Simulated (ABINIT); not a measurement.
# Pb: phonon dispersion

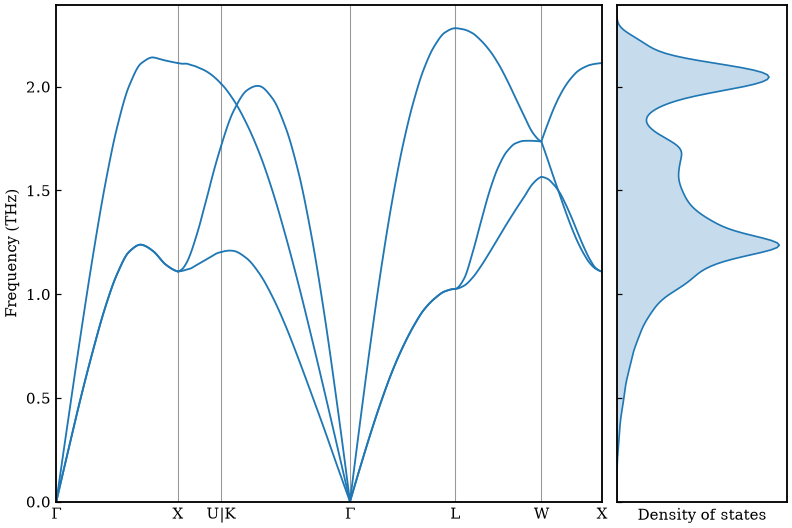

Lead (Pb), cubic, space group Fm3̄m (No. 225), a = 4.876 Å. Frequencies computed with LDA in ABINIT by linear response on a 4 × 4 × 4 mesh of wavevectors (a plane-wave cutoff of 653 eV and 12 × 12 × 12 k-points), at the computed lattice constants. The density of states beside it is slightly smoothed.

The top of the dispersion is 2.28 THz, reached at L. The slopes of the acoustic branches next to Γ give speeds of sound towards X of 1.2 km/s for the two transverse waves and 2.0 km/s for the longitudinal one. Along Γ–X, for example, the two lowest branches coincide: they are the transverse acoustic pair, which reaches 1.11 THz at X.

| point | frequencies (THz) |
| --- | --- |
| Γ | 0.00 (3×) |
| X | 1.11 (2×), 2.11 |
| U, K | 1.20, 1.71, 2.01 |
| L | 1.03 (2×), 2.28 |
| W | 1.56, 1.74 (2×) |

Wall times in the study that this comes from, which may hold more runs than are used here (ABINIT, LDA, Pb, 1 atom, k-mesh 12×12×12, cutoff 24 Ha), on shared hosts:

| run | q-mesh | hardware | wall time |
| --- | --- | --- | --- |
| single point | – | 8 MPI ranks of Arm Neoverse V1 | 5.9 s |
| phonons by linear response | 4×4×4 | 8 MPI ranks of Arm Neoverse V1 | 19 min |
| phonon dispersion | 4×4×4 | 1 thread of Arm Neoverse V1 | 0.52 s |

Each time is that of one step. Some steps read the files of earlier runs, which need not all be listed here.
